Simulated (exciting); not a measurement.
# CdS (Greenockite): the S K edge from the Bethe–Salpeter equation, part 2 of 2

How far do the exchange and direct terms reshape the S K edge of CdS (Greenockite)?

exciting sodium; X-ray absorption, core-level Bethe-Salpeter equation, exchange and statically screened direct term, Tamm-Dancoff, all-electron LAPW+lo PBE.

So far. Step 5 (Independent particles): Maxima (height): 4.4 eV (0.65), 6.6 eV (0.63), 10.9 eV (0.24) and 13.9 eV (0.41). The spectrum differs from the singlet run by 59 % r.m.s. Moving the earlier curve by +2.7 eV leaves 33 %. The highest maximum lies at 4.4 eV (0.65), against 1.3 eV (1.00). Step 6 (Exchange alone): Maxima (height): 4.4 eV (0.65), 6.6 eV (0.63), 10.9 eV (0.24) and 13.9 eV (0.41). The spectrum is that of the independent-particle run within 1 %.

The database entry behind the starting cell differs from later determinations by our own check (about 0.35 % long), so it need not match the best structure at ambient conditions.

### Step 8. Ground state with other settings

Level of this step: all-electron LAPW+lo DFT, PBE, ZORA valence, Dirac core, self-consistent field (exciting).

In this try the input is made faulty on purpose, to show what that does.

Contents of input.xml:

```
<input>
  <title>CdS</title>
  <structure speciespath="." autormt="false" epslat="1.0e-5">
    <crystal>
      <basevect>7.8423634158 0.0000000000 0.0000000000</basevect>
      <basevect>-3.9211817079 6.7916859437 0.0000000000</basevect>
      <basevect>0.0000000000 0.0000000000 12.7310848993</basevect>
    </crystal>
    <species speciesfile="Cd.xml" rmt="2.300">
      <atom coord="0.6666666667 0.3333333333 0.5000000000"/>
      <atom coord="0.3333333333 0.6666666667 0.0000000000"/>
    </species>
    <species speciesfile="S.xml" rmt="2.300">
      <atom coord="0.6666666667 0.3333333333 0.8750000000"/>
      <atom coord="0.3333333333 0.6666666667 0.3750000000"/>
    </species>
  </structure>
  <groundstate do="fromscratch" xctype="GGA_PBE" ngridk="4 4 2" rgkmax="7" gmaxvr="14" nempty="8" swidth="0.001" maxscl="3" epsengy="1e-5"/>
</input>
```

Contents of SPECIES.xml, added lines:

```
<lo l="L">  <!-- L = 0, 1, 2 -->
  <wf matchingOrder="0" trialEnergy="0.1500" searchE="false"/>
  <wf matchingOrder="1" trialEnergy="0.1500" searchE="false"/>
  <wf matchingOrder="0" trialEnergy="0.9000" searchE="false"/>
</lo>
```

Run with:

```sh
$ OMP_NUM_THREADS=1 mpirun -n 4 exciting
```

Numbers of over 12 decimals in the logs are rounded to 6 here.

The program printed:

```text
EXCITING SODIUM started
********************************************************************************
* Ground-state run starting from atomic densities                              *
********************************************************************************
+ Starting initialization                                                      +
[... lattice and species ...]
 Spin treatment                             :    spin-unpolarised
 Number of Bravais lattice symmetries       :      24
 Number of crystal symmetries               :      12
 k-point grid                               :       4    4    2
 Total number of k-points                   :       8
 k-point set is reduced with crystal symmetries
 R^MT_min * |G+k|_max (rgkmax)              :       7.00000000
 Species with R^MT_min                      :       1 (Cd)
 Maximum |G+k| for APW functions            :       3.04347826
 Maximum |G| for potential and density      :      14.00000000
 G-vector grid sizes                        :      36    36    60
 Total number of G-vectors                  :   31395
 Maximum angular momentum used for
     APW functions                          :       8
     computing H and O matrix elements      :       8
     potential and density                  :       8
     inner part of muffin-tin               :       2
 Total nuclear charge                       :    -128.00000000
 Total electronic charge                    :     128.00000000
 Total core charge                          :      80.00000000
 Total valence charge                       :      48.00000000
 Number of empty states                     :       8
 Total number of valence states             :      33
 Maximum Hamiltonian size                   :     404
 Maximum number of plane-waves              :     336
 Total number of local-orbitals             :      68
 Exchange-correlation type                  :      20
     Perdew-Burke-Ernzerhof, Phys. Rev. Lett. 77, 3865 (1996)
     Generalised gradient approximation (GGA)
 Smearing scheme                            :    Gaussian
 Smearing width                             :       0.00100000
 Using multisecant Broyden potential mixing
+ Ending initialization                                                        +
********************************************************************************
* Groundstate module started                                                   *
********************************************************************************
 Output level for this task is set to normal
+ Self-consistent loop started                                                 +
 Density and potential initialised from atomic data
+ SCF iteration number :    1                                                  +
 Total energy                               :    -11984.52166599
[...]
Coulomb energy                             :    -24167.42728411
 Exchange energy                            :      -354.53951773
 Correlation energy                         :        -6.40051128
 DOS at Fermi energy (states/Ha/cell)       :         0.00000000
 Electron charges :
     core                                   :        80.00000000
     core leakage                           :         0.00246003
     valence                                :        48.00000000
     interstitial                           :         6.24361685
     charge in muffin-tin spheres :
                  atom     1    Cd          :        45.90165846
                  atom     2    Cd          :        45.90165846
                  atom     3     S          :        14.97653312
                  atom     4     S          :        14.97653312
     total charge in muffin-tins            :       121.75638315
     total charge                           :       128.00000000
 Estimated fundamental gap                  :         0.05327331
        valence-band maximum at    1      0.0000  0.0000  0.0000
     conduction-band minimum at    1      0.0000  0.0000  0.0000
 RMS change in effective potential (target) :  0.810080E-01  ( 0.100000E-05)
 Absolute change in total energy   (target) :   4.99077      ( 0.100000E-04)
 Charge distance                   (target) :  0.607641E-02  ( 0.100000E-04)
+ Reached self-consistent loops maximum :    3                                 +
 Total energy                               :    -11990.33162621
 _______________________________________________________________
 Fermi energy                               :         0.11670564
 Kinetic energy                             :     12537.61699015
 Coulomb energy                             :    -24167.04772024
 Exchange energy                            :      -354.49887585
 Correlation energy                         :        -6.40202026
 DOS at Fermi energy (states/Ha/cell)       :         0.00000000
 Electron charges :
     core                                   :        80.00000000
     core leakage                           :         0.00245223
     valence                                :        48.00000000
     interstitial                           :         6.34170801
     charge in muffin-tin spheres :
                  atom     1    Cd          :        45.93956489
                  atom     2    Cd          :        45.93956489
                  atom     3     S          :        14.88958111
                  atom     4     S          :        14.88958111
     total charge in muffin-tins            :       121.65829199
     total charge                           :       128.00000000
 Estimated fundamental gap                  :         0.04656349
        valence-band maximum at    1      0.0000  0.0000  0.0000
     conduction-band minimum at    1      0.0000  0.0000  0.0000
+ Self-consistent loop stopped                                                 +
 STATE.OUT is written
********************************************************************************
* Groundstate module stopped                                                   *
********************************************************************************
 Total time spent (seconds)                 :         9.64
- CAUTION! Warnings have been written in file WARNING.OUT !                    -
| EXCITING SODIUM stopped                                                      =
```

Elapsed: 10 s, on 4 MPI ranks of Intel Xeon at 2.70GHz, shared host.

The run stopped without converging, so none of its numbers is a property of the system.

The fault put into the input: the self-consistent loop is cut at three steps.

### Step 9. From independent particles to the full kernel

| level | curve passes 0.15 (eV) | highest maximum (eV) | its height |
| --- | --- | --- | --- |
| IP | 1.4 | 4.4 | 0.65 |
| RPA | 1.4 | 4.4 | 0.65 |
| singlet | -0.1 | 1.3 | 1.00 |

| E (eV) | IP | RPA | singlet |
| --- | --- | --- | --- |
| -3.0 | 0.01 | 0.01 | 0.02 |
| -2.0 | 0.01 | 0.01 | 0.04 |
| -1.0 | 0.02 | 0.02 | 0.07 |
| 0.0 | 0.04 | 0.04 | 0.18 |
| 1.0 | 0.10 | 0.10 | 0.80 |
| 2.0 | 0.27 | 0.27 | 0.82 |
| 3.0 | 0.43 | 0.43 | 0.67 |
| 4.0 | 0.50 | 0.49 | 0.59 |
| 5.0 | 0.49 | 0.49 | 0.51 |
| 6.0 | 0.55 | 0.55 | 0.43 |
| 7.0 | 0.56 | 0.56 | 0.26 |
| 8.0 | 0.36 | 0.36 | 0.26 |
| 9.0 | 0.33 | 0.34 | 0.18 |
| 10.0 | 0.19 | 0.19 | 0.20 |
| 11.0 | 0.24 | 0.24 | 0.22 |
| 12.0 | 0.24 | 0.24 | 0.31 |
| 13.0 | 0.35 | 0.35 | 0.36 |
| 14.0 | 0.41 | 0.41 | 0.27 |
| 15.0 | 0.38 | 0.38 | 0.21 |
| 16.0 | 0.31 | 0.31 | 0.20 |
| 17.0 | 0.30 | 0.30 | 0.18 |
| 18.0 | 0.28 | 0.28 | 0.16 |
| 19.0 | 0.24 | 0.24 | 0.14 |
| 20.0 | 0.19 | 0.19 | 0.13 |

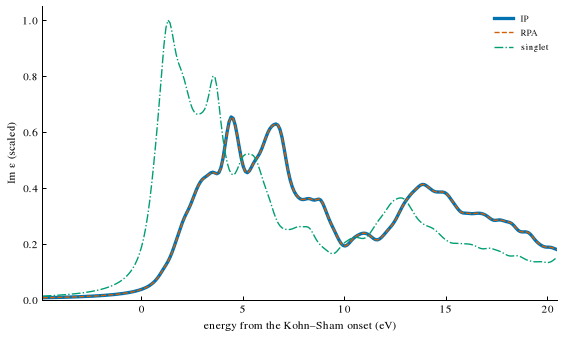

The spectrum at each level.

### Step 10. Results

* absorber and edge: S K, atom 3
* surroundings: 4 Cd at 2.53 Å (tetrahedral, site symmetry 3m)
* first bright state: 0.68 eV from the Kohn–Sham onset, on this mesh
* highest maximum: 1.3 eV
* cost of the BSE run: 19 min on 4 MPI ranks of Intel Xeon at 2.70GHz, shared host; the last task ran on as many threads

Is a core exciton bound? Undecided on this mesh: the first bright state (over 5 % of the brightest) lies at 0.68 eV from the Kohn–Sham onset and at -0.45 eV from the lowest bare transition of its own mesh; weaker or dark states reach down to 0.38 eV. Changing the half width (eV) from 0.45 to 1.35 alters the spectrum by 25 % r.m.s. Exchange alone changes the independent-particle spectrum by 0.1 % r.m.s. With 32 k points the binding energies are rough, and fine structure above the first lines is partly noise of the mesh. The kernel cutoff is low for a compact core orbital, so the effect of exchange is a lower bound. The zero comes from the unshifted 4×4×2 ground-state mesh; it is exact only where the band minimum lies on that mesh. The Kohn–Sham onset, 2400 eV, is no photon energy (tabulated edge of the element: 2472 eV): the scale needs a rigid shift. No quasiparticle correction widens the gap or stretches the bands. Vibrations and energy-dependent lifetimes are left out. The structure is a published determination, not relaxed.

[Banner, clock and machine lines of the logs are left out without a mark of their own.]

[Logs are printed without paths, hosts, clocks, repeated set-up lines and the standing remarks that a program may print on its own settings, such as how far it seeks lower states.]

[Hosts, paths, dates, database ids (printed as entryN), source tags and the programs' standing remarks are cut or masked in the printed files.]
